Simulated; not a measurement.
Geometry relaxation, with input and output: Cu16O3 (part 5 of 5)

The same run, continued: Cu16O3 (slab, 19 atoms in the cell); DFT PBE+D3(BJ), scalar-relativistic, plane waves, PAW, no spin polarisation; cutoff 420 eV, 4×4×1 k-mesh, Gaussian smearing of 0.1 eV. The structure derives from an entry of the Crystallography Open Database. The input holds or restrains some coordinates. It belongs to a series of runs on one base structure; here: 1 O3 a cell, upright, over a bridge Cu-Cu site.

Geometry of the input (Å; fractional positions):
```
5.0394  0.0000  0.0000
0.0000  5.0394  0.0000
0.0000  0.0000  25.5926
Cu 0.2500  0.2500  0.3126
Cu 0.2500  0.7500  0.3126
Cu 0.7500  0.2500  0.3126
Cu 0.7500  0.7500  0.3126
Cu 0.5000  0.5000  0.3822
Cu 0.5000  0.0000  0.3822
Cu 0.0000  0.5000  0.3822
Cu 0.0000  0.0000  0.3822
Cu 0.7500  0.7500  0.4533
Cu 0.7500  0.2500  0.4533
Cu 0.2500  0.7500  0.4533
Cu 0.2500  0.2500  0.4533
Cu 0.0000  0.0000  0.5224
Cu 0.0000  0.5000  0.5224
Cu 0.5000  0.0000  0.5224
Cu 0.5000  0.5000  0.5224
O  -0.0059  0.2517  0.6938
O  -0.1260  0.2869  0.6467
O  0.0000  0.2500  0.6060
```

**Trajectory as extended XYZ, continued**
```
19
Lattice="5.0394 0.0000 0.0000 0.0000 5.0394 0.0000 0.0000 0.0000 25.5926" Properties=species:S:1:pos:R:3:forces:R:3 step=25 energy=-107701.20574
Cu    1.2598    1.2598    8.0000   -0.0013  -0.0041   0.0311
Cu    1.2598    3.7795    8.0000   -0.0003   0.0061   0.0098
Cu    3.7795    1.2598    8.0000    0.0009  -0.0010   0.0098
Cu    3.7795    3.7795    8.0000    0.0000   0.0016   0.0653
Cu    2.5197    2.5197    9.7817    0.0209   0.1157  -0.0142
Cu    2.5197    0.0000    9.7817    0.0845  -0.0902  -0.0427
Cu    0.0000    2.5197    9.7817   -0.0297   0.1205  -0.0107
Cu    0.0000    0.0000    9.7817   -0.0928  -0.0948  -0.0433
Cu    3.7763    3.7916   11.6451    0.0010   0.0048  -0.0079
Cu    3.7760    1.2634   11.5718    0.0018  -0.0034  -0.0011
Cu    1.2596    3.7985   11.5992   -0.0052   0.0129   0.0063
Cu    1.2567    1.2571   11.5380    0.0024  -0.0050   0.0066
Cu   -0.0167   -0.0356   13.4584   -0.0041   0.0071   0.0464
Cu   -0.0277    2.5616   13.3883    0.0069  -0.0048  -0.0234
Cu    2.5314   -0.0338   13.4584   -0.0081   0.0252   0.0278
Cu    2.5356    2.5551   13.3938   -0.0127  -0.0013  -0.0265
O    -1.3599    0.2428   16.2219    0.0474   0.0214  -0.3310
O    -1.2778    0.6814   15.0121   -0.0337  -0.1167   0.3090
O     1.2421    1.3156   14.1498    0.0220   0.0060  -0.0092
19
Lattice="5.0394 0.0000 0.0000 0.0000 5.0394 0.0000 0.0000 0.0000 25.5926" Properties=species:S:1:pos:R:3:forces:R:3 step=27 energy=-107701.24682
Cu    1.2598    1.2598    8.0000   -0.0009  -0.0012   0.0316
Cu    1.2598    3.7795    8.0000   -0.0004   0.0039   0.0132
Cu    3.7795    1.2598    8.0000    0.0004   0.0009   0.0117
Cu    3.7795    3.7795    8.0000   -0.0001  -0.0002   0.0645
Cu    2.5197    2.5197    9.7817    0.0167   0.1207  -0.0016
Cu    2.5197    0.0000    9.7817    0.0911  -0.0793  -0.0500
Cu    0.0000    2.5197    9.7817   -0.0265   0.1232  -0.0046
Cu    0.0000    0.0000    9.7817   -0.1012  -0.0811  -0.0567
Cu    3.7771    3.7984   11.6439   -0.0051  -0.0005   0.0083
Cu    3.7771    1.2638   11.5750   -0.0015   0.0034   0.0012
Cu    1.2564    3.8089   11.5994    0.0031   0.0014   0.0058
Cu    1.2564    1.2579   11.5367    0.0035   0.0010  -0.0071
Cu   -0.0194   -0.0254   13.4772   -0.0002  -0.0047   0.0157
Cu   -0.0260    2.5602   13.3762    0.0108   0.0020  -0.0135
Cu    2.5295   -0.0230   13.4678    0.0007   0.0101   0.0296
Cu    2.5321    2.5591   13.3754   -0.0032  -0.0018  -0.0071
O    -1.3180   -0.1433   16.1966    0.0281   0.1302  -0.4957
O    -1.2731    0.4945   15.0696   -0.0176  -0.2316   0.4569
O     1.2499    1.3320   14.1598    0.0022   0.0030   0.0001
19
Lattice="5.0394 0.0000 0.0000 0.0000 5.0394 0.0000 0.0000 0.0000 25.5926" Properties=species:S:1:pos:R:3:forces:R:3 step=29 energy=-107701.29874
Cu    1.2598    1.2598    8.0000   -0.0006   0.0032   0.0284
Cu    1.2598    3.7795    8.0000   -0.0002   0.0005   0.0177
Cu    3.7795    1.2598    8.0000    0.0004   0.0038   0.0162
Cu    3.7795    3.7795    8.0000   -0.0001  -0.0035   0.0627
Cu    2.5197    2.5197    9.7817    0.0195   0.1289   0.0048
Cu    2.5197    0.0000    9.7817    0.1007  -0.0776  -0.0472
Cu    0.0000    2.5197    9.7817   -0.0253   0.1318   0.0040
Cu    0.0000    0.0000    9.7817   -0.1068  -0.0801  -0.0514
Cu    3.7776    3.8019   11.6463   -0.0024  -0.0059   0.0054
Cu    3.7782    1.2662   11.5784   -0.0049   0.0060   0.0037
Cu    1.2580    3.8132   11.6015    0.0031  -0.0040   0.0114
Cu    1.2578    1.2593   11.5350    0.0043   0.0013  -0.0109
Cu   -0.0173   -0.0156   13.4801   -0.0023  -0.0153  -0.0011
Cu   -0.0204    2.5596   13.3724   -0.0141   0.0228  -0.0154
Cu    2.5316   -0.0129   13.4759   -0.0006   0.0020   0.0025
Cu    2.5322    2.5596   13.3750    0.0074   0.0091  -0.0141
O    -1.3020   -0.5150   16.0842    0.0158   0.1318  -0.3926
O    -1.2655    0.3303   15.0990   -0.0142  -0.2571   0.3469
O     1.2511    1.3380   14.1670    0.0201   0.0014   0.0318
19
Lattice="5.0394 0.0000 0.0000 0.0000 5.0394 0.0000 0.0000 0.0000 25.5926" Properties=species:S:1:pos:R:3:forces:R:3 step=30 energy=-107701.33029
Cu    1.2598    1.2598    8.0000   -0.0004   0.0042   0.0246
Cu    1.2598    3.7795    8.0000   -0.0002   0.0001   0.0190
Cu    3.7795    1.2598    8.0000    0.0003   0.0042   0.0184
Cu    3.7795    3.7795    8.0000    0.0000  -0.0039   0.0611
Cu    2.5197    2.5197    9.7817    0.0217   0.1390  -0.0016
Cu    2.5197    0.0000    9.7817    0.1049  -0.0794  -0.0490
Cu    0.0000    2.5197    9.7817   -0.0262   0.1407   0.0025
Cu    0.0000    0.0000    9.7817   -0.1095  -0.0809  -0.0482
Cu    3.7776    3.8037   11.6468    0.0055   0.0142  -0.0225
Cu    3.7775    1.2699   11.5792    0.0091  -0.0062   0.0117
Cu    1.2593    3.8146   11.6035   -0.0042   0.0045  -0.0003
Cu    1.2588    1.2615   11.5321   -0.0068  -0.0028   0.0209
Cu   -0.0165   -0.0105   13.4781    0.0362   0.0780   0.0382
Cu   -0.0209    2.5670   13.3709    0.0600  -0.0785   0.0401
Cu    2.5338   -0.0057   13.4745   -0.0271   0.0531   0.0295
Cu    2.5345    2.5654   13.3733   -0.0406  -0.0425   0.0343
O    -1.3021   -0.6933   16.0056    0.0146   0.1048  -0.3400
O    -1.2650    0.2524   15.1148   -0.0034  -0.2587   0.2266
O     1.2575    1.3438   14.1794   -0.0340   0.0087  -0.0625
19
Lattice="5.0394 0.0000 0.0000 0.0000 5.0394 0.0000 0.0000 0.0000 25.5926" Properties=species:S:1:pos:R:3:forces:R:3 step=32 energy=-107701.42607
Cu    1.2598    1.2598    8.0000   -0.0004   0.0059   0.0131
Cu    1.2598    3.7795    8.0000   -0.0003   0.0001   0.0186
Cu    3.7795    1.2598    8.0000    0.0004   0.0045   0.0223
Cu    3.7795    3.7795    8.0000    0.0001  -0.0047   0.0547
Cu    2.5197    2.5197    9.7817    0.0237   0.1522   0.0157
Cu    2.5197    0.0000    9.7817    0.1085  -0.0736  -0.0263
Cu    0.0000    2.5197    9.7817   -0.0261   0.1546   0.0170
Cu    0.0000    0.0000    9.7817   -0.1110  -0.0756  -0.0287
Cu    3.7789    3.8104   11.6506   -0.0013  -0.0010  -0.0209
Cu    3.7784    1.2774   11.5864   -0.0009   0.0130   0.0077
Cu    1.2597    3.8186   11.6105    0.0009  -0.0107   0.0136
Cu    1.2588    1.2663   11.5354    0.0024   0.0058   0.0190
Cu   -0.0129    0.0124   13.4775    0.0463   0.0396   0.0019
Cu   -0.0189    2.5742   13.3867    0.0138  -0.0127   0.0594
Cu    2.5325    0.0170   13.4744   -0.0467   0.0434   0.0026
Cu    2.5342    2.5751   13.3906   -0.0122  -0.0100   0.0693
O    -1.2957   -1.0121   15.7814    0.0001  -0.1010  -0.3078
O    -1.2601    0.1037   15.0967   -0.0017  -0.1405   0.0871
O     1.2547    1.3512   14.1925    0.0043   0.0102  -0.0181
19
Lattice="5.0394 0.0000 0.0000 0.0000 5.0394 0.0000 0.0000 0.0000 25.5926" Properties=species:S:1:pos:R:3:forces:R:3 step=33 energy=-107701.50451
Cu    1.2598    1.2598    8.0000   -0.0004   0.0066   0.0063
Cu    1.2598    3.7795    8.0000   -0.0004   0.0001   0.0165
Cu    3.7795    1.2598    8.0000    0.0005   0.0046   0.0227
Cu    3.7795    3.7795    8.0000    0.0001  -0.0050   0.0500
Cu    2.5197    2.5197    9.7817    0.0246   0.1595   0.0242
Cu    2.5197    0.0000    9.7817    0.1066  -0.0686  -0.0086
Cu    0.0000    2.5197    9.7817   -0.0262   0.1614   0.0259
Cu    0.0000    0.0000    9.7817   -0.1081  -0.0702  -0.0106
Cu    3.7791    3.8135   11.6526   -0.0001   0.0004  -0.0116
Cu    3.7786    1.2833   11.5905   -0.0011   0.0153   0.0089
Cu    1.2601    3.8198   11.6154    0.0005  -0.0164   0.0104
Cu    1.2591    1.2703   11.5392    0.0028   0.0069   0.0049
Cu   -0.0075    0.0271   13.4748   -0.0037  -0.0019  -0.0050
Cu   -0.0165    2.5789   13.4000   -0.0647   0.0695   0.0709
Cu    2.5283    0.0321   13.4719    0.0003   0.0077  -0.0021
Cu    2.5328    2.5809   13.4053    0.0644   0.0673   0.0910
O    -1.2962   -1.1594   15.6523   -0.0082  -0.2336  -0.3637
O    -1.2593    0.0286   15.0834    0.0037  -0.0863  -0.0031
O     1.2545    1.3577   14.1964    0.0093  -0.0178   0.0731
19
Lattice="5.0394 0.0000 0.0000 0.0000 5.0394 0.0000 0.0000 0.0000 25.5926" Properties=species:S:1:pos:R:3:forces:R:3 step=35 energy=-107701.77257
Cu    1.2598    1.2598    8.0000   -0.0002   0.0058  -0.0042
Cu    1.2598    3.7795    8.0000   -0.0003   0.0011   0.0105
Cu    3.7795    1.2598    8.0000    0.0003   0.0042   0.0231
Cu    3.7795    3.7795    8.0000    0.0000  -0.0035   0.0394
Cu    2.5197    2.5197    9.7817    0.0249   0.1705   0.0529
Cu    2.5197    0.0000    9.7817    0.0889  -0.0495   0.0383
Cu    0.0000    2.5197    9.7817   -0.0249   0.1709   0.0557
Cu    0.0000    0.0000    9.7817   -0.0885  -0.0487   0.0369
Cu    3.7795    3.8222   11.6567    0.0004   0.0062  -0.0395
Cu    3.7787    1.2985   11.6012   -0.0020   0.0264   0.0069
Cu    1.2609    3.8213   11.6270    0.0010  -0.0352   0.0071
Cu    1.2598    1.2811   11.5507    0.0040   0.0243   0.0486
Cu    0.0008    0.0571   13.4690    0.0288   0.0387  -0.0269
Cu   -0.0191    2.6019   13.4419   -0.0694   0.1064   0.1599
Cu    2.5218    0.0641   13.4667   -0.0317   0.0491  -0.0257
Cu    2.5379    2.6065   13.4530    0.0763   0.1162   0.2029
O    -1.3020   -1.4184   15.3610   -0.0369  -0.7830  -0.4909
O    -1.2578   -0.1202   15.0313    0.0234   0.2006  -0.1812
O     1.2543    1.3684   14.2264    0.0059  -0.0018   0.0865
19
Lattice="5.0394 0.0000 0.0000 0.0000 5.0394 0.0000 0.0000 0.0000 25.5926" Properties=species:S:1:pos:R:3:forces:R:3 step=37 energy=-107702.18456
Cu    1.2598    1.2598    8.0000   -0.0005   0.0003   0.0204
Cu    1.2598    3.7795    8.0000   -0.0005   0.0053   0.0287
Cu    3.7795    1.2598    8.0000    0.0005   0.0010   0.0376
Cu    3.7795    3.7795    8.0000    0.0005   0.0024   0.0534
Cu    2.5197    2.5197    9.7817    0.0134   0.1532   0.0763
Cu    2.5197    0.0000    9.7817    0.0468   0.0019   0.0847
Cu    0.0000    2.5197    9.7817   -0.0135   0.1518   0.0805
Cu    0.0000    0.0000    9.7817   -0.0461   0.0057   0.0828
Cu    3.7797    3.8321   11.6536   -0.0020   0.0046  -0.0694
Cu    3.7786    1.3160   11.6092   -0.0005   0.0212  -0.0216
Cu    1.2612    3.8207   11.6349   -0.0012  -0.0412  -0.0213
Cu    1.2602    1.2958   11.5695    0.0015   0.0419   0.0849
Cu    0.0127    0.0903   13.4572    0.0254   0.0403  -0.0440
Cu   -0.0204    2.6305   13.4900   -0.0446   0.0899   0.1404
Cu    2.5105    0.0993   13.4557   -0.0286   0.0556  -0.0435
Cu    2.5382    2.6392   13.5068   -0.0157   0.0774   0.1200
O    -1.3034   -1.6623   15.0571    0.0433  -1.0045  -0.4924
O    -1.2562   -0.2845   14.9449    0.0056   0.4080  -0.1992
O     1.2534    1.3809   14.2627    0.0161  -0.0167   0.0841
19
Lattice="5.0394 0.0000 0.0000 0.0000 5.0394 0.0000 0.0000 0.0000 25.5926" Properties=species:S:1:pos:R:3:forces:R:3 step=38 energy=-107702.31278
Cu    1.2598    1.2598    8.0000   -0.0003   0.0000   0.0243
Cu    1.2598    3.7795    8.0000   -0.0003   0.0032   0.0270
Cu    3.7795    1.2598    8.0000    0.0003   0.0009   0.0311
Cu    3.7795    3.7795    8.0000    0.0002   0.0015   0.0516
Cu    2.5197    2.5197    9.7817    0.0103   0.0995   0.0161
Cu    2.5197    0.0000    9.7817    0.0241   0.0069   0.0282
Cu    0.0000    2.5197    9.7817   -0.0119   0.0984   0.0189
Cu    0.0000    0.0000    9.7817   -0.0254   0.0088   0.0288
Cu    3.7793    3.8107   11.6271   -0.0028  -0.0016  -0.0372
Cu    3.7781    1.2939   11.5925    0.0042   0.0038  -0.0204
Cu    1.2601    3.8045   11.6110    0.0019  -0.0122  -0.0048
Cu    1.2597    1.2880   11.5739    0.0000   0.0016  -0.0135
Cu    0.0154    0.0513   13.4280    0.0098   0.0143  -0.0238
Cu   -0.0085    2.5882   13.4538   -0.0218   0.0533   0.0956
Cu    2.5081    0.0548   13.4299   -0.0110   0.0307  -0.0098
Cu    2.5235    2.5908   13.4601   -0.0208   0.0437   0.0636
O    -1.2755   -1.8129   14.9284    0.0472  -0.4679  -0.2589
O    -1.2520   -0.4025   14.8773   -0.0295   0.1246  -0.0732
O     1.2547    1.3298   14.2496    0.0257  -0.0094   0.0589
19
Lattice="5.0394 0.0000 0.0000 0.0000 5.0394 0.0000 0.0000 0.0000 25.5926" Properties=species:S:1:pos:R:3:forces:R:3 step=40 energy=-107702.34974
Cu    1.2598    1.2598    8.0000    0.0000   0.0003   0.0250
Cu    1.2598    3.7795    8.0000    0.0000   0.0004   0.0244
Cu    3.7795    1.2598    8.0000    0.0000   0.0003   0.0267
Cu    3.7795    3.7795    8.0000    0.0000   0.0002   0.0491
Cu    2.5197    2.5197    9.7817    0.0187   0.0550  -0.0341
Cu    2.5197    0.0000    9.7817    0.0203  -0.0295  -0.0273
Cu    0.0000    2.5197    9.7817   -0.0192   0.0551  -0.0332
Cu    0.0000    0.0000    9.7817   -0.0209  -0.0294  -0.0267
Cu    3.7791    3.7881   11.6128    0.0021  -0.0096  -0.0197
Cu    3.7793    1.2700   11.5804    0.0009  -0.0136  -0.0018
Cu    1.2598    3.7830   11.5953    0.0016   0.0029  -0.0015
Cu    1.2599    1.2649   11.5629    0.0009  -0.0023   0.0007
Cu    0.0156    0.0049   13.4161   -0.0027  -0.0158   0.0059
Cu    0.0123    2.5362   13.4228   -0.0062   0.0052   0.0028
Cu    2.5070    0.0065   13.4174    0.0024  -0.0152   0.0094
Cu    2.5060    2.5375   13.4241   -0.0006   0.0043  -0.0039
O    -1.2616   -1.9582   14.8404    0.0096  -0.0089  -0.0069
O    -1.2561   -0.5277   14.8338   -0.0115  -0.0025   0.0202
O     1.2593    1.2701   14.2538    0.0047   0.0028  -0.0091
```

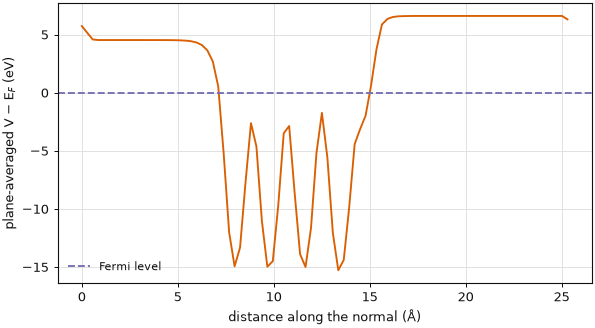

Plane average of the electrostatic potential energy of an electron across the cell, from the Fermi level. The vacuum level lies 6.61 eV above the Fermi level on the upper side and 4.53 eV on the lower.

**Results in brief**

```json
{"quantity": "outcome", "value": "converged under the restraints of the input"}
{"quantity": "electrons treated", "value": "322"}
{"quantity": "free energy", "value": "−107702.3497 eV"}
{"quantity": "work function, top face", "value": "6.61 eV"}
{"quantity": "work function, bottom face", "value": "4.53 eV"}
{"quantity": "Fermi energy", "value": "1.239 eV"}
{"quantity": "gap on the k-point mesh", "value": "none (metallic)"}
{"quantity": "final volume", "value": "649.93 Å³"}
{"quantity": "work function (upper face)", "value": "6.61 eV"}
{"quantity": "largest force (length of the vector) at the end, held atoms and coordinates included", "value": "0.067 eV/Å"}
{"quantity": "wall time", "value": "30 min (CPU time 1.9 h)"}
{"quantity": "peak memory", "value": "3 GiB"}
```

**Remarks**

The electronic state found may not be the lowest one. The run has no spin polarisation, so a magnetic state may lie lower.

Hardware used: 4 threads of Intel Xeon Platinum 8488C (Sapphire Rapids). The host was shared, and the program was a development build.
